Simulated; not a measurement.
System: Zr2NiS4.

```
CELL_PARAMETERS angstrom
-13.23140 0.00000 0.00000
0.00000 3.68693 0.00000
3.00713 0.00000 -5.55164
ATOMIC_POSITIONS crystal
Zr 0.99881 0.50000 0.49373
Zr 0.49881 0.00000 0.49373
Zr 0.50342 0.50000 0.00990
Zr 0.00342 0.00000 0.00990
Ni 0.67579 0.00000 0.34366
Ni 0.17579 0.50000 0.34366
S 0.87384 0.50000 0.04051
S 0.37384 0.00000 0.04051
S 0.87281 0.00000 0.53715
S 0.37281 0.50000 0.53715
S 0.62638 0.00000 0.95541
S 0.12638 0.50000 0.95541
S 0.63142 0.50000 0.46880
S 0.13142 0.00000 0.46880
```

Space group Cm; a structure from a database of computed crystals, not necessarily the ambient phase; computed pressure about −3 GPa in this cell; the program warned that a starting moment wasn't kept; spin-polarised, but the moments vanished.

These are results of DFT PBEsol, scalar-relativistic, plane waves, PAW, not measurements.

Q: Predict the valence pseudo-density and electron localisation function between the atoms.

A: Ni–S (2.22 Å): the density is about 0.61 e/Å³ at the midpoint; the ELF peaks at about 0.80 in the valence shell of S, 0.8 Å from its nucleus, and is about 0.40 at the midpoint.
Zr–S (2.53 Å): the density is about 0.46 e/Å³ at the midpoint; the ELF peaks at about 0.85 in the valence shell of S, 0.8 Å from its nucleus, and is about 0.40 at the midpoint.
Ni–S (2.29 Å): ρ is about 0.54 e/Å³ halfway; the ELF peaks at about 0.90 in the valence shell of S, 0.8 Å from its nucleus, and is about 0.45 at the midpoint.
Zr–S (2.58 Å): ρ is about 0.39 e/Å³ halfway; the ELF peaks at about 0.85 in the valence shell of S, 0.8 Å from its nucleus, and is about 0.30 at the midpoint: no localised pair shows between them.

Q: Does the calculation make it a metal, or give it a gap?

A: It is metallic or semimetallic at this level of theory: no gap opens; semilocal functionals without U, or without the true magnetic order, often close the gap of such compounds.

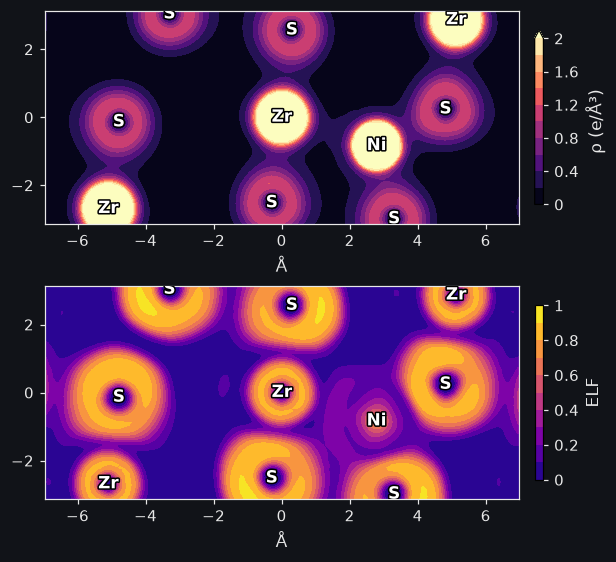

Computed valence pseudo-density and electron localisation function on the (010) plane of the conventional cell, in this order. 

The density is the valence pseudo-density of a PAW calculation; it isn't the true density close to the nuclei.

Timing: the PBEsol single point behind this (7 atoms in its input) needed 6.1 min on one thread of Arm Neoverse V1, with a peak memory of 1.4 GiB. Command: `dft run input.yaml --threads 1 --pin off --max-ram 2560MiB --backend cpu --events-out ev --progress --plain --runs-dir out`. The host was shared, so the time is rough. The program was a development build.
